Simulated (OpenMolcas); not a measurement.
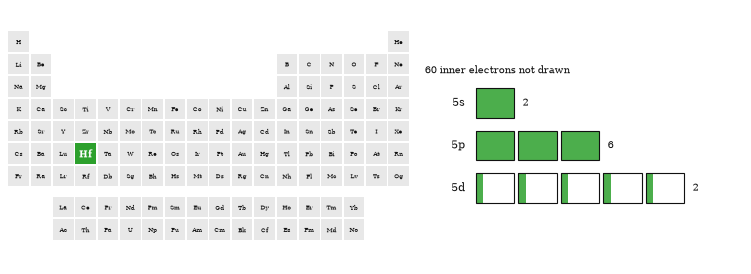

Fig. 1: Left, the place of hafnium in the periodic table; right, the outer shells of the leading configuration of the lowest level: a box for each of the 2l + 1 orbitals, shaded by the share of the shell that is filled, with the electron count at the right.

**Hf²⁺: multiconfigurational calculation**

- system: Hf²⁺.
- method: state-averaged CASSCF, active space 2 electrons in the shell 5d, basis ANO-R1, X2C scalar Hamiltonian, spin-orbit coupling by RASSI with atomic mean-field integrals (OpenMolcas)

## Input
```
&GATEWAY
Coord
1

Hf 0.0 0.0 0.0
Basis=ANO-R1
Group=XYZ
NoMove
AngMom=0.0 0.0 0.0
AMFI
&SEWARD
&RASSCF
FileOrb=start.orb
Symmetry=1
Spin=3
nActEl=2 0 0
Inactive=15 19
Ras2=5 0
CIRoot=10 10 1
SDav=10
CIMx=300
Iter=120 100
PrWF=0.3
OrbListing=Nothing
MaxOrb=0
Atom
>>> COPY $Project.JobIph JOB001
&RASSCF
FileOrb=start.orb
Symmetry=1
Spin=1
nActEl=2 0 0
Inactive=15 19
Ras2=5 0
CIRoot=15 15 1
SDav=15
CIMx=300
Iter=120 100
PrWF=0.3
OrbListing=Nothing
MaxOrb=0
Atom
>>> COPY $Project.JobIph JOB002
&RASSI
NrOfJobIphs=2 10 15
1 2 3 4 5 6 7 8 9 10
1 2 3 4 5 6 7 8 9 10 11 12 13 14 15
IphNames
JOB001
JOB002
EJob
SpinOrbit
DIPRint=1.0
SOCoupling=1000.0
Subsets=2
MEES
Property=10
'ANGMOM' 1 'ANGMOM' 2 'ANGMOM' 3 'MLTPL  1' 1 'MLTPL  1' 2 'MLTPL  1' 3
'AMFI' 1 'AMFI' 2 'AMFI' 3 'MLTPL  2' 6
SOProperty=3
'ANGMOM' 1 'ANGMOM' 2 'ANGMOM' 3
```

The file start.orb holds starting orbitals from an earlier step. A driver script formed the levels outside the program, from RASSI's spin-orbit matrix and the active-space energies, averaged over the components of each term or state.

Hardware: 1 CPU thread, shared host.

Launched with:
```bash
OMP_NUM_THREADS=1 MOLCAS_MEM=2252 MOLCAS_PROJECT=a pymolcas a.inp > a.log  # once for each step of the input, in one work folder
```

## Output (extracts)
```
--- SEWARD ---
Basis set label: HF.ANO-R...7S5P4D2F.

      Electronic valence basis set:
      ------------------
      Associated Effective Charge  72.000000 au
      Associated Actual Charge     72.000000 au
      Nuclear Model: Finite nucleus - Gaussian distribution
        Gaussian exponent, Xi/bohr**(-2):  1.50087E+08

      Shell  nPrim  nBasis  Cartesian Spherical Contaminant
         s      25       7        X
         p      20       5        X
         d      15       4                 X
         f      10       2                 X
                  Relativistic X2C integrals
                  Atomic mean-field integrals
--- RASSCF ---
Wave function specifications:
      -----------------------------

      Number of closed shell electrons          68
      Number of electrons in active shells       2
      Max number of holes in RAS1 space          0
      Max nr of electrons in RAS3 space          0
      Number of inactive orbitals               34
      Number of active orbitals                  5
      Number of secondary orbitals              17
      Spin quantum number                      1.0
      State symmetry                             1
Orbital specifications:
      -----------------------

      Symmetry species                           1   2
                                                ag  au
      Frozen orbitals                            0   0
      Inactive orbitals                         15  19
      Active orbitals                            5   0
      RAS1 orbitals                              0   0
      RAS2 orbitals                              5   0
      RAS3 orbitals                              0   0
      Secondary orbitals                         7  10
      Deleted orbitals                           0   0
      Number of basis functions                 27  29
      Number of CSFs                            10
      Number of root(s) required                10
      Iter CI   SX   CI       RASSCF       Energy    max ROT     max BLB   max BLB  Level Ln srch  Step   QN
          iter iter root      energy       change     param      element    value   shift minimum  type update
 Nr of preliminary CI iterations:   1
      Total energies have been shifted. Add               -15000.00 au
        1   1    5    0   -72.81786501    0.00E+00   1.96E-01*  18  21 2  6.29E-02*  0.14   0.00    SX    NO
        2   1    6    0   -72.86348307   -4.56E-02*  9.45E-03   13  26 2 -5.55E-02*  0.18   0.00    SX    NO
        3   1    6    0   -72.86507209   -1.59E-03*  8.69E-03   11  24 2  3.67E-02*  0.18   0.00    SX    NO
        4   1    6    0   -72.86562048   -5.48E-04*  4.76E-03   13  26 2 -2.50E-02*  0.18   0.00    SX    NO
        5   1    6    0   -72.86587575   -2.55E-04*  1.92E-03   12  25 2  1.74E-02*  0.18   0.59    LS   YES
        6   1    4    0   -72.86610848   -2.33E-04*  1.01E-04   13  26 2  2.54E-04*  0.18   1.01    QN   YES
        7   1    3    0   -72.86610861   -1.32E-07*  2.39E-05   19  22 2 -6.47E-05   0.18   1.18    QN   YES
        8   1    2    0   -72.86610862   -4.97E-09   8.25E-07   18  21 2 -3.08E-06   0.18   1.03    QN   YES
      Convergence after  8 iterations
        9   1    2    0   -72.86610862   -5.46E-12   8.25E-07    3  21 1  3.64E-07   0.18   1.03    QN   YES
      Natural orbitals and occupation numbers for root  1
      sym 1:   0.839383   0.160617  -0.000000   0.839383   0.160617
      Natural orbitals and occupation numbers for root  2
      sym 1:   0.867274   0.132726   0.867274   0.000000   0.132726
      Natural orbitals and occupation numbers for root  3
      sym 1:  -0.000000   0.034808   0.965192   0.034808   0.965192
::    RASSCF root number  1 Total energy: -15072.87848144
::    RASSCF root number  2 Total energy: -15072.87848144
::    RASSCF root number  3 Total energy: -15072.87848144
::    RASSCF root number  4 Total energy: -15072.87848144
::    RASSCF root number  5 Total energy: -15072.87848144
::    RASSCF root number  6 Total energy: -15072.87848144
::    RASSCF root number  7 Total energy: -15072.87848144
::    RASSCF root number  8 Total energy: -15072.83723871
::    RASSCF root number  9 Total energy: -15072.83723871
::    RASSCF root number 10 Total energy: -15072.83723871
--- RASSCF ---
Wave function specifications:
      -----------------------------

      Number of closed shell electrons          68
      Number of electrons in active shells       2
      Max number of holes in RAS1 space          0
      Max nr of electrons in RAS3 space          0
      Number of inactive orbitals               34
      Number of active orbitals                  5
      Number of secondary orbitals              17
      Spin quantum number                      0.0
      State symmetry                             1
Orbital specifications:
      -----------------------

      Symmetry species                           1   2
                                                ag  au
      Frozen orbitals                            0   0
      Inactive orbitals                         15  19
      Active orbitals                            5   0
      RAS1 orbitals                              0   0
      RAS2 orbitals                              5   0
      RAS3 orbitals                              0   0
      Secondary orbitals                         7  10
      Deleted orbitals                           0   0
      Number of basis functions                 27  29
      Number of CSFs                            15
      Number of root(s) required                15
      Iter CI   SX   CI       RASSCF       Energy    max ROT     max BLB   max BLB  Level Ln srch  Step   QN
          iter iter root      energy       change     param      element    value   shift minimum  type update
 Nr of preliminary CI iterations:   1
      Total energies have been shifted. Add               -15000.00 au
        1   1    3    0   -72.82479262    0.00E+00  -1.36E-02   20  27 1 -2.72E-03*  0.18   0.00    SX    NO
        2   1    3    0   -72.82499683   -2.04E-04*  1.00E-03   14  28 2  1.52E-03*  0.18   0.00    SX    NO
        3   1    3    0   -72.82500045   -3.62E-06*  3.57E-04   14  28 2 -9.85E-04*  0.18   0.00    SX    NO
        4   1    3    0   -72.82500097   -5.16E-07* -1.09E-04   14  28 2  6.71E-04*  0.18   0.00    SX    NO
        5   1    3    0   -72.82500117   -2.06E-07* -4.44E-05   14  28 2 -4.69E-04*  0.18   0.59    LS   YES
        6   1    2    0   -72.82500135   -1.84E-07*  1.49E-05   17  21 2  3.19E-05   0.18   1.00    QN   YES
        7   1    2    0   -72.82500136   -1.39E-09   3.89E-06   17  21 2  7.39E-06   0.18   1.28    QN   YES
      Convergence after  7 iterations
        8   1    2    0   -72.82500136   -6.00E-11   3.89E-06   15  21 1 -4.51E-08   0.18   1.28    QN   YES
      Natural orbitals and occupation numbers for root  1
      sym 1:   0.028545   0.522106   0.306491   0.571429   0.571429
      Natural orbitals and occupation numbers for root  2
      sym 1:   0.571429   0.571429   0.522002   0.028464   0.306676
      Natural orbitals and occupation numbers for root  3
      sym 1:   0.031221   0.300492   0.525430   0.571429   0.571429
::    RASSCF root number  1 Total energy: -15072.84310047
::    RASSCF root number  2 Total energy: -15072.84310047
::    RASSCF root number  3 Total energy: -15072.84310047
::    RASSCF root number  4 Total energy: -15072.84310047
::    RASSCF root number  5 Total energy: -15072.84310047
::    RASSCF root number  6 Total energy: -15072.82403279
::    RASSCF root number  7 Total energy: -15072.82403279
::    RASSCF root number  8 Total energy: -15072.82403279
::    RASSCF root number  9 Total energy: -15072.82403279
::    RASSCF root number 10 Total energy: -15072.82403279
::    RASSCF root number 11 Total energy: -15072.82403279
::    RASSCF root number 12 Total energy: -15072.82403279
::    RASSCF root number 13 Total energy: -15072.82403279
::    RASSCF root number 14 Total energy: -15072.82403279
::    RASSCF root number 15 Total energy: -15072.74322285
--- RASSI ---
SPIN-FREE ENERGIES:
  (Shifted by EMIN (a.u.) =     -15072.8784814387)

 SF State       Relative EMIN(au)   Rel lowest level(eV)    D:o, cm**(-1)      L_eff

     1             0.0000000000        0.0000000000              0.0000         3.0
     2             0.0000000000        0.0000000000              0.0000         3.0
     3             0.0000000000        0.0000000000              0.0000         3.0
     4             0.0000000000        0.0000000000              0.0000         3.0
     5             0.0000000000        0.0000000000              0.0000         3.0
     6             0.0000000000        0.0000000000              0.0000         3.0
     7             0.0000000000        0.0000000000              0.0000         3.0
    11             0.0353809695        0.9627652258           7765.2252         2.0
    12             0.0353809695        0.9627652258           7765.2252         2.0
    13             0.0353809695        0.9627652258           7765.2252         2.0
    14             0.0353809695        0.9627652258           7765.2252         2.0
    15             0.0353809695        0.9627652258           7765.2252         2.0
    10             0.0412427320        1.1222719108           9051.7334         1.0
     8             0.0412427320        1.1222719108           9051.7334         1.0
     9             0.0412427320        1.1222719108           9051.7334         1.0
    16             0.0544486451        1.4816231133          11950.0963         4.0
    17             0.0544486451        1.4816231133          11950.0963         4.0
    18             0.0544486451        1.4816231133          11950.0963         4.0
    19             0.0544486451        1.4816231133          11950.0963         4.0
    20             0.0544486451        1.4816231133          11950.0963         4.0
    21             0.0544486451        1.4816231133          11950.0963         4.0
    22             0.0544486451        1.4816231133          11950.0963         4.0
    23             0.0544486451        1.4816231133          11950.0963         4.0
    24             0.0544486451        1.4816231133          11950.0963         4.0
    25             0.1352585837        3.6805735645          29685.8278         0.0
     Dipole printing threshold changed to   1.00000000E+00
Eigenvalues of complex Hamiltonian:
   -----------------------------------
  (Shifted by EMIN (a.u.) =     -15072.8784814387)

 SO State       Relative EMIN(au)   Rel lowest level(eV)    D:o, cm**(-1)     J-value

     1            -0.0180359471        0.0000000000              0.0000         1.8
     2            -0.0180359471        0.0000000000              0.0000         1.5
     3            -0.0180359471        0.0000000000              0.0000         1.3
     4            -0.0180359471        0.0000000000              0.0000         1.3
     5            -0.0180359471        0.0000000000              0.0000         1.9
     6            -0.0038352917        0.3864195206           3116.6836         2.8
     7            -0.0038352917        0.3864195206           3116.6836         2.5
     8            -0.0038352917        0.3864195206           3116.6836         2.4
     9            -0.0038352917        0.3864195206           3116.6836         2.3
    10            -0.0038352917        0.3864195206           3116.6836         2.6
    11            -0.0038352917        0.3864195206           3116.6836         1.9
    12            -0.0038352917        0.3864195206           3116.6836         2.0
    13             0.0101992406        0.7683185983           6196.9074         3.7
    14             0.0101992406        0.7683185983           6196.9074         3.6
    15             0.0101992406        0.7683185983           6196.9074         2.5
    16             0.0101992406        0.7683185983           6196.9074         3.8
    17             0.0101992406        0.7683185983           6196.9074         2.5
    18             0.0101992406        0.7683185983           6196.9074         3.7
    19             0.0101992406        0.7683185983           6196.9074         3.4
    20             0.0101992406        0.7683185983           6196.9074         2.9
    21             0.0101992406        0.7683185983           6196.9074         2.1
    22             0.0302414927        1.3136960617          10595.6733         1.8
    23             0.0302414927        1.3136960617          10595.6733         1.8
    24             0.0302414927        1.3136960617          10595.6733         1.4
    25             0.0302414927        1.3136960616          10595.6733         1.2
    26             0.0302414927        1.3136960617          10595.6733         1.5
    27             0.0302679792        1.3144167961          10601.4864         0.0
    28             0.0374074404        1.5086914314          12168.4170         0.7
    29             0.0374074404        1.5086914314          12168.4170         0.7
    30             0.0374074404        1.5086914314          12168.4170         0.8
    31             0.0529122809        1.9305996367          15571.3362         1.9
    32             0.0529122809        1.9305996367          15571.3362         1.8
    33             0.0529122809        1.9305996367          15571.3362         1.0
    34             0.0529122809        1.9305996367          15571.3362         1.8
    35             0.0529122809        1.9305996367          15571.3362         1.2
    36             0.0557552795        2.0079615687          16195.3023         3.2
    37             0.0557552795        2.0079615687          16195.3023         2.8
    38             0.0557552795        2.0079615687          16195.3023         3.2
    39             0.0557552795        2.0079615687          16195.3023         2.8
    40             0.0557552795        2.0079615687          16195.3023         3.5
    41             0.0557552795        2.0079615687          16195.3023         2.9
Weights of the five most important spin-orbit-free states for each spin-orbit state.

 SO State  Total energy (au)           Spin-free states, spin, and weights
 -------------------------------------------------------------------------------------------------------
    1        -0.018036       7 1.0  0.2672    6 1.0  0.2395    5 1.0  0.1075    2 1.0  0.1075    1 1.0  0.0888
    2        -0.018036       4 1.0  0.2863    1 1.0  0.1645    2 1.0  0.1397    5 1.0  0.1332    6 1.0  0.1080
    3        -0.018036       3 1.0  0.2346    1 1.0  0.1786    2 1.0  0.1724    5 1.0  0.1523    4 1.0  0.0988
    4        -0.018036       2 1.0  0.2125    3 1.0  0.1855    1 1.0  0.1850    4 1.0  0.1341    7 1.0  0.0911
    5        -0.018036       6 1.0  0.2502    5 1.0  0.2062    7 1.0  0.1944    3 1.0  0.0978    4 1.0  0.0939
    6        -0.003835       7 1.0  0.4974    4 1.0  0.1478    5 1.0  0.1410    2 1.0  0.0838    1 1.0  0.0555
    7        -0.003835       1 1.0  0.2159    5 1.0  0.2137    6 1.0  0.1678    3 1.0  0.1542    4 1.0  0.1083
    8        -0.003835       6 1.0  0.3369    1 1.0  0.2032    3 1.0  0.1372    5 1.0  0.1338    4 1.0  0.0939
    9        -0.003835       3 1.0  0.2191    7 1.0  0.1854    2 1.0  0.1703    4 1.0  0.1582    5 1.0  0.1327
   10        -0.003835       6 1.0  0.3296    7 1.0  0.1775    5 1.0  0.1709    4 1.0  0.1032    2 1.0  0.1023
   11        -0.003835       2 1.0  0.3125    4 1.0  0.2654    3 1.0  0.1938    1 1.0  0.1176    5 1.0  0.0600
   12        -0.003835       1 1.0  0.2959    3 1.0  0.1795    2 1.0  0.1753    5 1.0  0.1479    4 1.0  0.1231
```

## Spin-orbit levels, grouped by J and assigned

```csv
Configuration,Level,E (eV),LS purity (%),Landé g
5d²,³F₂,0,95,0.684
5d²,³F₃,0.3864,100,1.084
5d²,³F₄,0.7683,97,1.243
5d²,¹D₂,1.314,62,1.157
5d²,³P₀,1.314,97,–
5d²,³P₁,1.509,100,1.501
5d²,³P₂,1.931,66,1.326
5d²,¹G₄,2.008,97,1.007
5d²,¹S₀,4.261,97,–
```

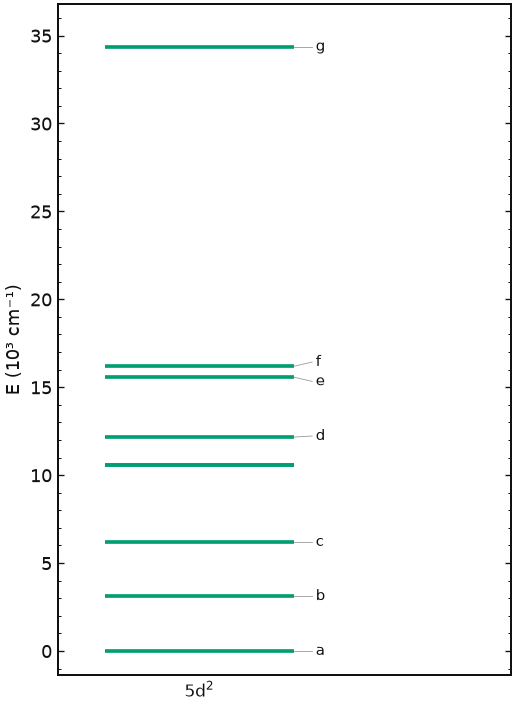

Fig. 2: The lowest computed levels of Hf²⁺, 7 of them lettered. a: 5d² ³F₂ at 0; b: 5d² ³F₃ at 3,120 cm⁻¹; c: 5d² ³F₄ at 6,200 cm⁻¹; d: 5d² ³P₁ at 12,200 cm⁻¹; e: 5d² ³P₂ at 15,600 cm⁻¹; f: 5d² ¹G₄ at 16,200 cm⁻¹; g: 5d² ¹S₀ at 34,400 cm⁻¹.

## Results in brief

```
                                 quantity                 value
                                  outcome             converged
                             lowest level               5d² ³F₂
                      first excited level   5d² ³F₃, 3,117 cm⁻¹
      energy of the lowest spin-free term  −15072.87848 hartree
    energy of the lowest spin-orbit level  −15072.89652 hartree
largest spread among components of a term              0.0 cm⁻¹
                                wall time                 3.4 s
```

## Remarks

Without dynamic correlation the splittings between terms come out too large, often by 20 to 50 %. Limits: only configurations of the active space are included.
